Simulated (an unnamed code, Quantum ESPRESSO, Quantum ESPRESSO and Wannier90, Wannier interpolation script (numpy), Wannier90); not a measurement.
# Fe: anomalous Hall and Nernst conductivities from Wannier functions

How large a transverse current does the Berry curvature of Fe drive, and how does it follow the filling?

Main program and level: Quantum ESPRESSO and Wannier90; PBE, plane waves, spinors with spin–orbit coupling; Wannier interpolation.

**What experiment says.** Anomalous Hall conductivity: 1032 S/cm (counted along the magnetisation); bulk iron, as quoted in X. Wang, D. Vanderbilt, J. R. Yates and I. Souza, arXiv:0708.0858 (2007), Table II.

This is a report of a sequence of runs, with most program output left out.

## Step 1: Set-up

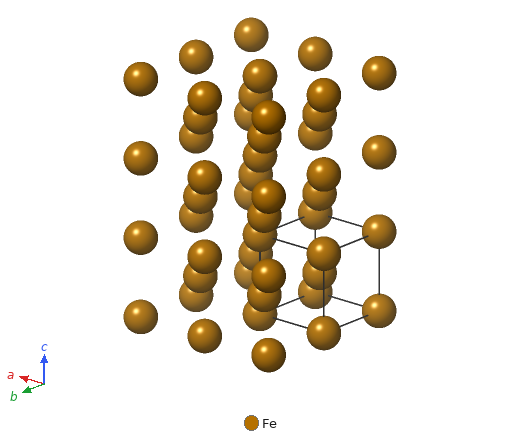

The starting structure, seen from a free direction (iron orange). 2×2×3 cells are drawn. This picture shows the conventional cell, with its axes. Some periodic images of atoms are drawn too.

Structure file:

```cif
data_structure
_symmetry_space_group_name_H-M 'Im-3m'
_symmetry_Int_Tables_number 229
_cell_length_a 2.8403
_cell_length_b 2.8403
_cell_length_c 2.8403
_cell_angle_alpha 90.000
_cell_angle_beta 90.000
_cell_angle_gamma 90.000
_cell_volume 22.91
loop_
_atom_site_label
_atom_site_type_symbol
_atom_site_symmetry_multiplicity
_atom_site_Wyckoff_symbol
_atom_site_fract_x
_atom_site_fract_y
_atom_site_fract_z
_atom_site_occupancy
Fe1 Fe 2 a 0.00000 0.00000 0.00000 1
```

The cell is taken from the Crystallography Open Database. 

## Step 2: The state with spin–orbit coupling

Without spin–orbit coupling the anomalous Hall conductivity of a collinear magnet vanishes, so the run uses two-component states. It also sets the energy scale for the windows of the Wannier step. With the coupling on, the direction of the moments lowers the symmetry and decides which components may be finite.

Starting order: parallel moments, majority spin along (0.00, 0.00, 1.00).

scf.in reads:

```
&control
  calculation = 'scf', prefix = 'w', outdir = './tmp', pseudo_dir = './pseudo'
/
&system
  ibrav = 0, nat = 1, ntyp = 1
  ecutwfc = 77
  occupations = 'smearing', smearing = 'fd', degauss = 0.003675
  nbnd = 29
  noncolin = .true., lspinorb = .true.
  starting_magnetization(1) = 0.262, angle1(1) = 0.0000, angle2(1) = 0.0000
/
&electrons
  conv_thr = 1e-09, mixing_beta = 0.4, mixing_mode = 'plain', electron_maxstep = 100
/
CELL_PARAMETERS angstrom
 -1.42016333 1.42016333 1.42016333
 1.42016333 -1.42016333 1.42016333
 1.42016333 1.42016333 -1.42016333
ATOMIC_SPECIES
 Fe 1.0 Fe.upf
ATOMIC_POSITIONS crystal
 Fe 0.00000000 0.00000000 0.00000000
K_POINTS automatic
 10 10 10 0 0 0
```

Run with:

```
$ OMP_NUM_THREADS=1 mpirun -n 16 pw.x -nk 8 -in scf.in > scf.out
```

Elapsed: 16 s, on 16 MPI ranks of Arm Neoverse N1, shared host; 3.9 min of CPU time.

Read from the output:

| Quantity | Value |
| --- | --- |
| Fermi energy | 18.34 eV |
| magnetization | 0, 0, 2.17 μB |
| absolute magnetization | 2.33 μB |

Spin moment in the sphere by atom:

```
atom  x (μB)  y (μB)  z (μB)  size
 Fe1    0.00    0.00    2.24  2.24
```

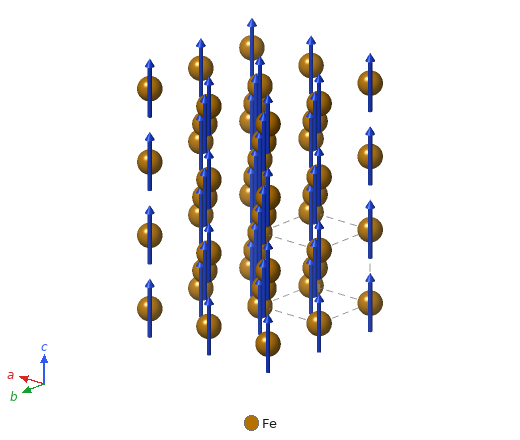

Spin moment in the sphere as arrows, the longest 2.24 μB. 2×2×3 conventional cells are drawn. Some periodic images of atoms are drawn too.

The run ends ferromagnetic, in the typed pattern.

## Step 3: Reference path

A path that lies mostly off the mesh serves as the test of the interpolation.

bands.in reads:

```
&control
  calculation = 'bands', prefix = 'w', outdir = './tmp', pseudo_dir = './pseudo', verbosity = 'low'
/
&system
  ibrav = 0, nat = 1, ntyp = 1
  ecutwfc = 77
  occupations = 'smearing', smearing = 'fd', degauss = 0.003675
  nbnd = 29
  noncolin = .true., lspinorb = .true.
  starting_magnetization(1) = 0.262, angle1(1) = 0.0000, angle2(1) = 0.0000
/
&electrons
  conv_thr = 1e-09, mixing_beta = 0.4, mixing_mode = 'plain', electron_maxstep = 100, diago_full_acc = .true.
/
CELL_PARAMETERS angstrom
 -1.42016333 1.42016333 1.42016333
 1.42016333 -1.42016333 1.42016333
 1.42016333 1.42016333 -1.42016333
ATOMIC_SPECIES
 Fe 1.0 Fe.upf
ATOMIC_POSITIONS crystal
 Fe 0.00000000 0.00000000 0.00000000
K_POINTS crystal_b
6
 0.00000000 0.00000000 0.00000000 10
 0.50000000 -0.50000000 0.50000000 10
 0.00000000 -0.00000000 0.50000000 10
 0.00000000 0.00000000 0.00000000 10
 0.25000000 0.25000000 0.25000000 10
 0.50000000 -0.50000000 0.50000000 10
```

Run with:

```
$ OMP_NUM_THREADS=1 mpirun -n 16 pw.x -nk 8 -in bands.in > bands.out
```

Elapsed: 5.3 s, on 16 MPI ranks.

## Step 4: States on the Wannier mesh

This interface needs every point of a uniform mesh, without symmetry, and many empty states for the outer window.

nscf.in reads:

```
&control
  calculation = 'nscf', prefix = 'w', outdir = './tmp', pseudo_dir = './pseudo', verbosity = 'low'
/
&system
  ibrav = 0, nat = 1, ntyp = 1
  ecutwfc = 77
  occupations = 'smearing', smearing = 'fd', degauss = 0.003675
  nbnd = 46
  noncolin = .true., lspinorb = .true.
  starting_magnetization(1) = 0.262, angle1(1) = 0.0000, angle2(1) = 0.0000
  nosym = .true., noinv = .true.
/
&electrons
  conv_thr = 1e-09, mixing_beta = 0.4, mixing_mode = 'plain', electron_maxstep = 100, diago_full_acc = .true.
/
CELL_PARAMETERS angstrom
 -1.42016333 1.42016333 1.42016333
 1.42016333 -1.42016333 1.42016333
 1.42016333 1.42016333 -1.42016333
ATOMIC_SPECIES
 Fe 1.0 Fe.upf
ATOMIC_POSITIONS crystal
 Fe 0.00000000 0.00000000 0.00000000
K_POINTS crystal
343
 0.0000000000 0.0000000000 0.0000000000 0.00291545
 0.0000000000 0.0000000000 0.1428571429 0.00291545
 0.0000000000 0.0000000000 0.2857142857 0.00291545
 ... (the rest of the uniform mesh)
```

Run with:

```
$ OMP_NUM_THREADS=1 mpirun -n 16 pw.x -nk 8 -in nscf.in > nscf.out
```

The job ended after 38 s (16 MPI ranks).

## Step 5: The interface to Wannier90

Overlaps between neighbouring points give spreads and the position operator; the spin matrices serve the spin current.

pw2wan.in reads:

```
&inputpp
  outdir = './tmp', prefix = 'w', seedname = 'w'
  write_mmn = .true., write_amn = .true., write_spn = .true., spn_formatted = .true., write_uHu = .true.
/
```

Run with:

```
$ OMP_NUM_THREADS=1 mpirun -n 16 pw2wannier90.x -in pw2wan.in > pw2wannier90.out
```

Wall time 70 s (16 MPI ranks).

## Step 6: Wannier90

The subspace is chosen for smoothness across the zone with the frozen states kept; with no localisation steps the functions are the projections of the trial orbitals on that subspace.

w.win reads:

```
num_wann = 18
num_bands = 38
exclude_bands = 1-8
dis_win_max = 70.02
dis_froz_max = 21.34
dis_num_iter = 100
dis_conv_tol = 1e-7
dis_mix_ratio = 0.8
num_iter = 0
conv_tol = 1e-6
conv_window = 4
num_print_cycles = 50
guiding_centres = true
spinors = true
spn_formatted = true
write_u_matrices = true
begin projections
f=0.000000,0.000000,0.000000:s;p;d
end projections
begin unit_cell_cart
ang
 -1.42016333 1.42016333 1.42016333
 1.42016333 -1.42016333 1.42016333
 1.42016333 1.42016333 -1.42016333
end unit_cell_cart
begin atoms_frac
Fe 0.00000000 0.00000000 0.00000000
end atoms_frac
mp_grid = 7 7 7
begin kpoints
 0.0000000000 0.0000000000 0.0000000000
 0.0000000000 0.0000000000 0.1428571429
 0.0000000000 0.0000000000 0.2857142857
 ... (the rest of the uniform mesh)
end kpoints
```

Run with:

```
$ OMP_NUM_THREADS=1 mpirun -n 16 wannier90.x w > wannier90.out
```

Read from the output:

| Quantity | Value |
| --- | --- |
| gauge-invariant spread | 9.916 Å² |
| diagonal spread | 9.66e-6 Å² |
| off-diagonal spread | 8.184 Å² |
| total spread | 18.10 Å² |

## Step 7: Check of the interpolation

Before any sum the model is held against the path.

w.win reads:

```
(the same file with)
geninterp = true
```

Run with:

```
$ OMP_NUM_THREADS=1 postw90.x w > geninterp.out
```

Wannier model against the run's bands. The electronic bands at the labelled points (eV, zero at the Fermi level; # counts the bands kept):

```
point     #5     #6     #7     #8     #9    #10    #11    #12
    Γ  -2.29  -1.15  -1.14  -0.28  -0.26  -0.23   1.85   1.85
    H   0.06   0.10   0.13   2.43   2.47   2.50  10.82  10.84
    N  -1.07  -0.94   0.36   0.49   0.51   1.69   2.12   2.79
    Γ  -2.29  -1.15  -1.14  -0.28  -0.26  -0.23   1.85   1.85
    P  -1.79  -1.78  -0.92  -0.92   2.15   2.15   9.37   9.38
    H   0.06   0.10   0.13   2.43   2.47   2.50  10.82  10.84
```

The same for DFT:

```
point     #5     #6     #7     #8     #9    #10   #11   #12
    Γ  -2.29  -1.15  -1.14  -0.28  -0.26  -0.23  1.85  1.85
    H   0.06   0.10   0.13   2.43   2.47   2.50  9.71  9.75
    N  -1.07  -0.94   0.36   0.51   0.54   1.69  2.12  2.77
    Γ  -2.29  -1.15  -1.14  -0.28  -0.26  -0.23  1.85  1.85
    P  -1.76  -1.76  -0.91  -0.91   2.17   2.17  8.57  8.60
    H   0.06   0.10   0.13   2.43   2.47   2.50  9.71  9.75
```

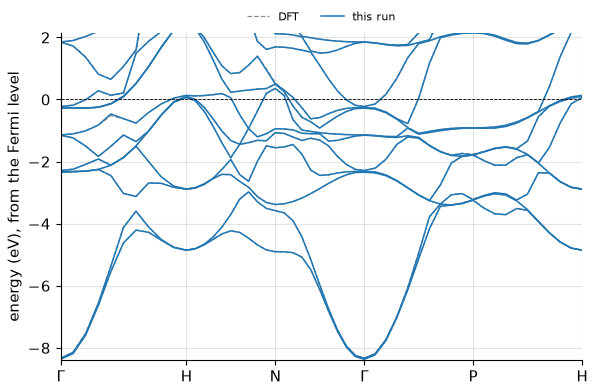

Electronic bands along the path; dashed: DFT.

This step gave:

```
miss along the path near the Fermi energy, r.m.s.  : 0.0071 eV
miss along the path near the Fermi energy, largest : 0.0553 eV
```

## Step 8: Hall conductivity by postw90

postw90 sums the same curvature point by point at zero temperature, here on a coarse mesh as a check of size and sign.

w.win reads:

```
(the same file with)
berry = true
berry_task = ahc
berry_kmesh = 63 63 63
berry_curv_adpt_kmesh = 3
berry_curv_adpt_kmesh_thresh = 100
fermi_energy_min = 17.3379
fermi_energy_max = 19.3379
fermi_energy_step = 0.1
```

Run with:

```
$ OMP_NUM_THREADS=1 mpirun -n 16 postw90.x w > ahc.out
```

T = 0 K, mesh [63, 63, 63]. Anomalous Hall conductivity against shift of the Fermi energy, zero at the Fermi energy typed for the model:

```
shift of the Fermi energy (eV)  yz = zx (S/cm)  xy (S/cm)
                        -1.000           -12.3      -1189
                        -0.900            -8.9       95.2
                        -0.800             0.9        388
                        -0.700             5.4        327
                        -0.600             1.1       26.4
                        -0.500            -1.1       -140
                        -0.400            -1.1       -319
                        -0.300             1.5       -699
                        -0.200               0       -560
                        -0.100               5       -560
                         0.000             0.2       -720
                         0.100            -0.5       -548
                         0.200             0.2       -530
                         0.300            -0.7       -584
                         0.400             0.6       -456
                         0.500            -0.4       -400
                         0.600            -0.3       -394
                         0.700               0       -379
                         0.800               0       -344
                         0.900            -0.3       -341
                         1.000            -0.7       -299
```

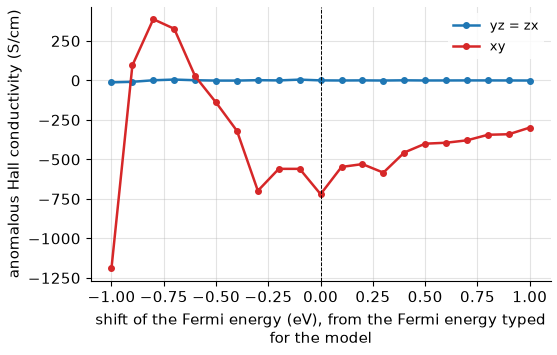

Anomalous Hall conductivity, plotted against shift of the Fermi energy.

The scan is centred on the Fermi energy typed for the model. At zero temperature and on this coarse mesh it is a rough check: at zero shift it gives (0, 0, -720) S/cm, and the dense sum at 300 K, made further on, gives (0, 0, -715).

## Step 9: Orbital magnetisation by postw90

The orbital magnetisation comes from the same model with one more set of matrix elements.

w.win reads:

```
(the same file with)
berry = true
berry_task = morb
berry_kmesh = 77 77 77
fermi_energy = 18.3379
```

Run with:

```
$ OMP_NUM_THREADS=1 mpirun -n 16 postw90.x w > morb.out
```

M_orb = (0.0000, 0.0000, -0.0658) μB a cell, in postw90's sign (it counts the electron's negative charge, so orbital angular momentum parallel to the spin gives a negative number along the spin axis). The atom-centred orbital moment of the model is 0.055 μB; the modern theory also counts itinerant currents.

## Step 10: Sums over the zone

Now the model is summed over the zone. Several meshes show the convergence; the finer ones use the symmetry of the state to skip equivalent points.

A script takes Wannier90's subspace and gauge as they are, with no iterations of its own, and reads the exact spin matrices. Pairs of states closer than 0.02 eV are damped in the spin and orbital sums (the key broadening serves the optics alone). Meshes are rounded to multiples of the Wannier mesh, and the results are averaged over the point group, which imposes its zeros and equalities. The key l_leaves_out drops the listed p shells from the orbital operator. Vectors are given as (σ_yz, σ_zx, σ_xy). The axis is that of the majority spin, which the programs print as a positive magnetization (up less down electrons); the magnetic moment of electrons points against their spin, so papers that count along it give the other sign.

berry.in reads:

```
seed = w
model = wannier90
reduce_mesh = true
fermi_energy = 18.33788
temperature = 300
threads = 16
electrons = 8
moments = -0.000 -0.000 2.242
meshes = 49 49 49  105 105 105  154 154 154
outer_window = 9.77 70.02
frozen_window = 9.77 21.34
l_leaves_out = 2  # p shells of the metals
broadening = 0.05
plane = -0.0 -0.5 -0.5  0 1 0  0 0 1
plane_points = 61
node_window = 0.2
node_mesh = 14
```

Run with:

```
$ python berry.py berry.in
```

Wall time 65 s (16 threads); peak memory 0.49 GiB; 13 min of CPU time.

The model follows the run's bands within 1.5 eV of the Fermi energy to 7.1 meV r.m.s. and 55 meV at worst, inside the 50 and 400 meV that were set as limits.

On the meshes from coarse to fine the Hall conductivity along the spin axis at 300 K reads -754, -737 and -715 S/cm. The last step changes it by about 3 %, in the same direction as the step before and not much less, so it is still drifting.

On the meshes from coarse to fine the spin Hall component z:xy at 300 K reads 118, 115 and 111 (hbar/e) S/cm. The last step changes it by about 4 %, in the same direction as the step before and not much less, so it is still drifting.

T = 300 K, mesh [154, 154, 154]. The anomalous Hall conductivity, xy by shift of the Fermi energy, zero at the neutral filling:

```
shift of the Fermi energy (eV)  anomalous Hall conductivity, xy (S/cm)
                         -1.50                                     579
                         -1.25                                   -1068
                         -1.00                                   -1312
                         -0.75                                     399
                         -0.50                                    -110
                         -0.25                                    -698
                          0.00                                    -715
                          0.25                                    -652
                          0.50                                    -419
                          0.75                                    -385
                          1.00                                    -367
                          1.25                                    -387
                          1.50                                    -446
```

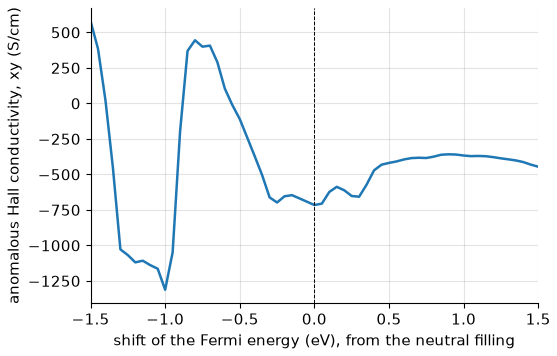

Anomalous Hall conductivity, xy against shift of the Fermi energy.

T = 300 K, mesh [154, 154, 154]. Table of spin Hall conductivity, z:xy by shift of the Fermi energy, zero at the neutral filling:

```
shift of the Fermi energy (eV)  spin Hall conductivity, z:xy ((hbar/e) S/cm)
                          -1.4                                          -221
                          -1.2                                         -96.2
                          -1.0                                           494
                          -0.8                                          37.6
                          -0.6                                          30.5
                          -0.4                                          16.4
                          -0.2                                            40
                           0.0                                           111
                           0.2                                            64
                           0.4                                         -32.3
                           0.6                                         -68.3
                           0.8                                         -57.4
                           1.0                                         -35.7
                           1.2                                         -15.5
                           1.4                                          17.5
```

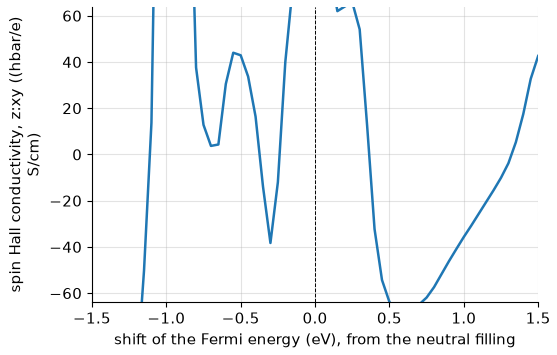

Spin Hall conductivity, z:xy against shift of the Fermi energy.

The orbital current is built from atom-centred L of d and f shells and p of p-block atoms; its size, and at times its sign, hang on that choice and on the model.

T = 300 K, mesh [154, 154, 154]. Orbital Hall conductivity, z:xy against shift of the Fermi energy, zero at the neutral filling:

```
shift of the Fermi energy (eV)  orbital Hall conductivity, z:xy ((hbar/e) S/cm)
                          -1.4                                             3392
                          -1.2                                             3385
                          -1.0                                             3005
                          -0.8                                             2193
                          -0.6                                             2179
                          -0.4                                             2211
                          -0.2                                             2202
                           0.0                                             2070
                           0.2                                             1896
                           0.4                                             1661
                           0.6                                             1706
                           0.8                                             1690
                           1.0                                             1662
                           1.2                                             1625
                           1.4                                             1616
```

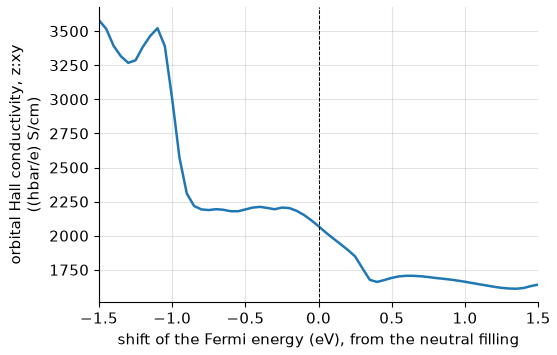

Orbital Hall conductivity, z:xy against shift of the Fermi energy.

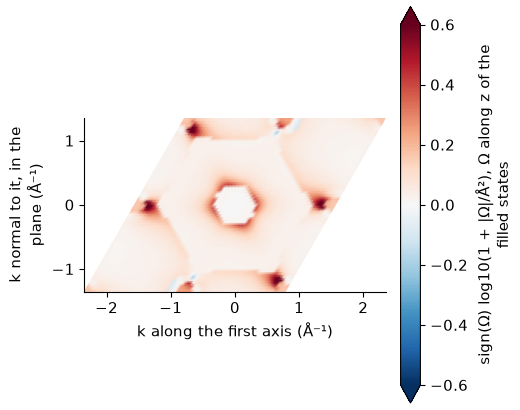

Sign(Ω) log10(1 + |Ω|/Å²), Ω along z of the filled states over k along [0.0, 1.0, 0.0] and k along [0.0, 0.0, 1.0].

(Continued in part 2 of 2.)

[Logs and program files are shortened in this print: banners, set-up blocks, solver, clock and traceback lines can be left out without a mark of their own.]

[Logs are printed without paths, hosts, clocks, repeated set-up lines and the standing remarks that a program may print on its own settings, such as how far it seeks lower states.]

[Hosts, paths, dates, database ids (printed as entryN), source tags and the programs' standing remarks are cut or masked in the printed files.]

[Where a cell is said to come from a database of computed structures, the database is the Materials Project.]

[Lattice constants of own cells that a recipe calls measured were typed without a cited source.]

[This study's Quantum ESPRESSO runs used version 7.5.]
